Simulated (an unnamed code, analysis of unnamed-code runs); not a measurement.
# A hop of S in Al2ZnS4 (Fd-3m), charge +2, part 5 of 5

Aim: the barrier of one jump in Al2ZnS4 (Fd-3m) at charge +2: V_S hop (3.5 Å). The model is a cell of 56 host atoms with 1 S taken out; S is the atom that moves.

unnamed code; plane-wave PAW DFT, PBEsol; nudged elastic band between two relaxed defect structures at fixed charge in a uniform background.

So far, barrier forward (eV): step 4 (nudged elastic band, charge +2, PBEsol) 1.45; step 6 (barrier from single points, PBEsol, denser k-mesh) 1.48.

### 10. Single point at the top of the path, PBEsol

A single point at the top of the band gives the levels near the gap and the populations there.

This step: plane-wave PAW DFT, PBEsol; single point of a defect supercell on a structure of the PBEsol path.

Input file qp2.top.probe/input.yaml:

```yaml
crystal:
  lattice:
    - [9.9740448, 0.0, 0.0]
    - [0.0, 9.9740448, 0.0]
    - [0.0, 0.0, 9.9740448]
  atoms:
    - { symbol: Al, position: [0.38703109, 0.3630742, 0.62520626] }
    - { symbol: Al, position: [0.37460025, 0.87349812, 0.12129174] }
[... 3 atom lines left out ...]
    - { symbol: Al, position: [0.36853705, 0.61745474, 0.35139028] }
[... 6 atom lines left out ...]
    - { symbol: Al, position: [0.13275598, 0.38136518, 0.89939496] }
[... 4 atom lines left out ...]
    - { symbol: Zn, position: [0.2417904, 0.73270156, 0.75271363] }
[... 3 atom lines left out ...]
    - { symbol: Zn, position: [0.01767741, 0.5082893, 0.49832587] }
[... 5 atom lines left out ...]
    - { symbol: S, position: [0.36743143, 0.36105655, 0.86791533] }
[... 3 atom lines left out ...]
    - { symbol: S, position: [0.38914582, 0.38281934, 0.38279057] }
[... 3 atom lines left out ...]
    - { symbol: S, position: [0.36088828, 0.13268411, 0.63182905] }
[... 3 atom lines left out ...]
    - { symbol: S, position: [0.22698373, 0.52289752, 0.62580979] }
[... 4 atom lines left out ...]
    - { symbol: S, position: [0.1328035, 0.64218958, 0.35297388] }
[... 4 atom lines left out ...]
    - { symbol: S, position: [0.61751571, 0.38930204, 0.6189787] }
[... 2 atom lines left out ...]
    - { symbol: S, position: [0.10801855, 0.61736184, 0.89785375] }
[... 1 atom line left out ...]
    - { symbol: S, position: [0.6065298, 0.61758175, 0.39193647] }
total_charge: 2
basis:
  ecutwfc: 420
  xc_grid: 2
hamiltonian:
  xc: pbesol
kpoints:
  mp_grid: { grid: [1, 1, 1], shift: [0.25, 0.25, 0.25] }
scf:
  occupations: { method: fixed }
  max_iter: 100
output:
  forces: true
  eigenvalues: true
  eigenstates: { localisation: true }
  populations: true
  write_density: true
  write_potential: true
  volumetric_format: npy
  elf: true
checkpoint:
  write: "../qp2.top.probe.run"
  compress: false
  write_wavefunctions: false
  write_every: 100000
```

Launch:

```
dft run input.yaml --threads 4 --pin off --max-ram 7536MiB --backend cpu --events-out ev --progress --plain --runs-dir out
```

Numbers of over 12 decimals in the logs are rounded to 6 here.

Log:

```text
[...]
Crystal: 55 atoms, lattice volume = 992.234 Å³
Basis set: ecut = 420 eV, 19381 PW (Γ), exchange–correlation on 144×144×144 points (8 copies of the dense FFT grid, shifted against one another)
Bands: 219, of which v1, the nominal top of the filled ones, is band 164 counted from 1 (163 counted from 0)
Symmetry: 1 space group operations
[...]
k-points: 1
[...]
SCF iter   1: F=—  HF=-62142.685485 eV  |F-HF|=—  |Δ(HF+E_count)|=         —  Δρ=1.42e-2  dr2=2.35e0  ethr=1.77e-3  ⟨swp⟩=5.0  Hψ=791  notcnv=0  defer=52
[...]
SCF iter  11: F=-62141.957240 eV  HF=-62141.957240 eV  |F-HF|=3.16e-8  |Δ(HF+E_count)|=   5.62e-8  Δρ=2.23e-6  dr2=3.60e-8  ethr=3.05e-11  ⟨swp⟩=8.0  Hψ=1459  notcnv=0
SCF 1 converged in 11 iterations: F = -62141.957240 eV  dr2 = 3.60e-8
[...]
SCF converged after 11 iterations
Free energy (F): -62141.957240 eV
[...]
atom  28  S      0.00395450    -0.01387464     0.00700472
  [... 3 atoms left out ...]
  atom  32  S      0.01409746     0.00434271    -0.00484956
  [... 7 atoms left out ...]
  atom  40  S     -0.00071490    -0.01676666    -0.01492830
  [... 4 atoms left out ...]
  atom  45  S      0.00732695     0.00491060     0.00094579
[...]
atom  53  S      0.00026394    -0.00386820    -0.00054363
[...]
max |Σ_I F_I| component: 2.03e-6 eV/Å
--- Band table (eV) ---
[...]
--- Löwdin populations: 55 sites ---
  site symbol       q [e]
     0     Al      2.4511
     1     Al      2.4889
[...]
5     Al      2.4435
[...]
12     Al      2.4438
[...]
17     Zn     10.7126
[...]
21     Zn     10.7126
[...]
27      S      6.4212
[...]
31      S      6.4208
  [... 7 atoms left out ...]
    39      S      6.6658
  [... 4 atoms left out ...]
    44      S      6.3971
  [... 7 atoms left out ...]
    52      S      6.3970
  [... 2 atoms left out ...]
  spilling = 0.010016 (of n_electrons = 328.000000)
[key lines of the parts left out:]
Fermi energy:    6.324912 eV
```

The job ended after 21 s (4 threads of Arm Neoverse V2, shared host; peak memory 1.5 GiB).

This step gave:

```
free energy : -62141.9572 eV
```

From eigenstates.tsv, first k-point; energies on the run's zero. The participation number counts the atoms that a state is spread over, of 55; bands count from 0.

```
spin  band  energy (eV)  occupation  participation  largest share on  share
both   158        5.691        2.00           25.7               S38   0.08
both   159        5.721        2.00           28.4               S47   0.06
both   160        5.791        2.00           35.6               S25   0.05
both   161        5.819        2.00           30.8               S43   0.06
both   162        5.889        2.00           30.0               S28   0.06
both   163        6.325        2.00            4.9               S40   0.43
both   164        8.558        0.00           28.0              Zn18   0.10
both   165        8.873        0.00           44.9              Al12   0.05
both   166        9.024        0.00           22.6               Al6   0.12
both   167        9.142        0.00           43.9               Al4   0.05
both   168        9.226        0.00           45.0               Al9   0.05
```

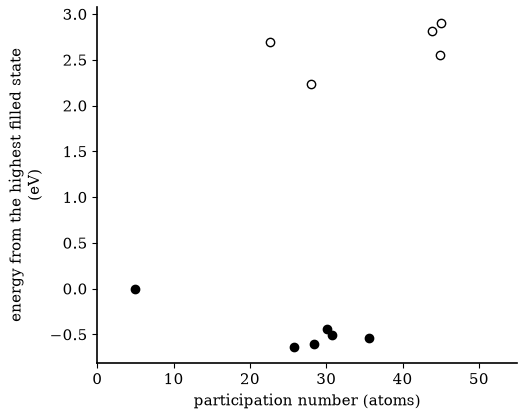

States next to the filling edge at the first k-point: energy against spread. Filled marks are occupied, open marks empty.

Under PBEsol at one point at (¼, ¼, ¼), the highest filled state is spread over 5 of 55 atoms, and the lowest empty one, 2.23 eV above it, is spread over 28 of 55 atoms.

Valence electrons by atom (Löwdin), nearest atoms first, with the excess over far atoms of the same element, which can also hold differences between inequivalent host sites (the log counts sites from 0):

```
atom  distance from the centre (Å)  electrons  excess
 S40                          0.45      6.666   0.230
 Al1                          1.80      2.451  -0.040
Zn22                          2.73     10.713   0.005
Zn18                          2.73     10.713   0.005
 S32                          2.94      6.421  -0.015
 S28                          2.95      6.421  -0.015
 Al6                          3.20      2.443  -0.048
Al13                          3.21      2.444  -0.048
```

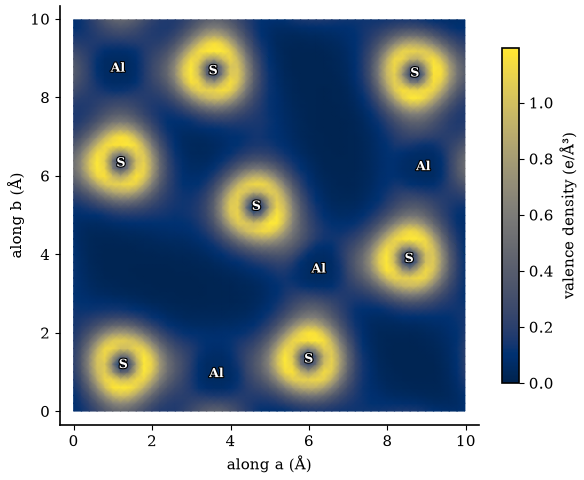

Valence density in the ab plane at fractional z = 0.625, through the centre, with atoms of Al and S within 0.45 Å of it. It is the smooth field of the valence electrons, not physical close to the nuclei.

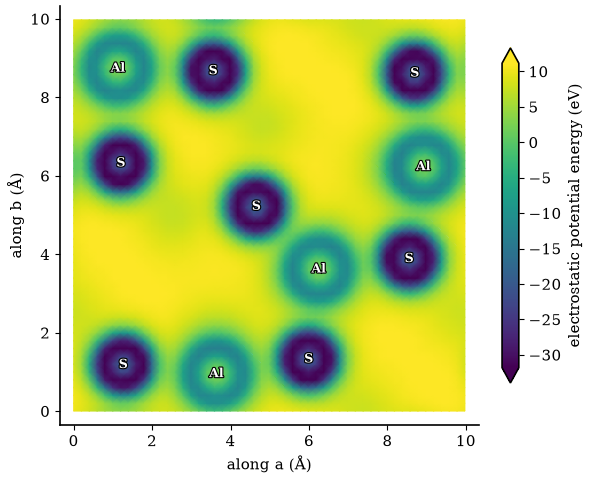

Electrostatic potential energy in the ab plane at fractional z = 0.625, through the centre, with atoms of Al and S within 0.45 Å of it. With pseudopotentials it is smooth inside the atoms' cores, unlike the true potential.

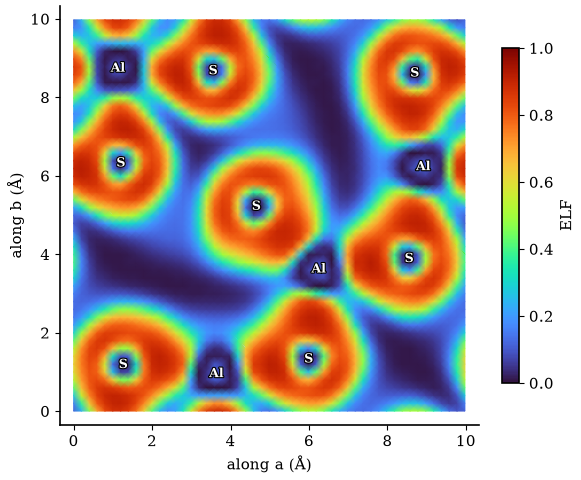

ELF in the ab plane at fractional z = 0.625, through the centre, with atoms of Al and S within 0.45 Å of it. It is the smooth field of the valence electrons, not physical close to the nuclei.

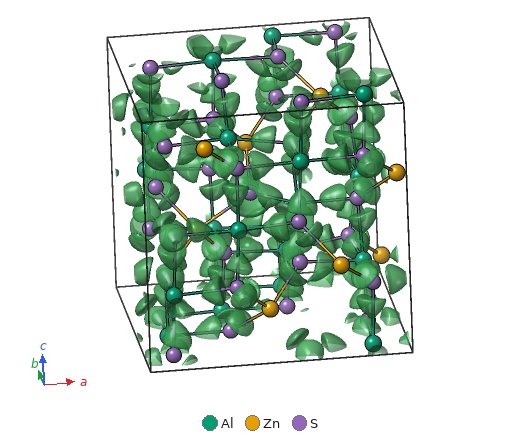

Surface of ELF = 0.85.

The distance between the highest filled and the lowest empty level goes from 2.63 eV at the start to 2.23 eV at the top.

### 11. What came out

- barrier forward: 1.45 eV
- barrier backward: 1.45 eV
- end less start: 0.00 eV
- hop length: 3.44 Å
- band iterations, as the log counts them: 7
- barrier from single points, PBEsol, denser k-mesh: 1.48 eV

What this shows: The top of the band lies 1.45 eV above the start and 1.45 eV above the end, which are alike in energy and neighbours. With an assumed prefactor of 1e13 per second it gives one hop a second along this one path at about 560 K; whether such hops link up through the crystal wasn't checked. No image-charge correction is applied; it largely cancels along a path if the charge stays localised alike. Keep in mind: one k-point off the zone centre stands for the whole zone.

[Logs are printed without paths, hosts, clocks, repeated set-up lines and the standing remarks that a program may print on its own settings, such as how far it seeks lower states.]

[Hosts, paths, dates, database ids (printed as entryN), source tags and the programs' standing remarks are cut or masked in the printed files.]
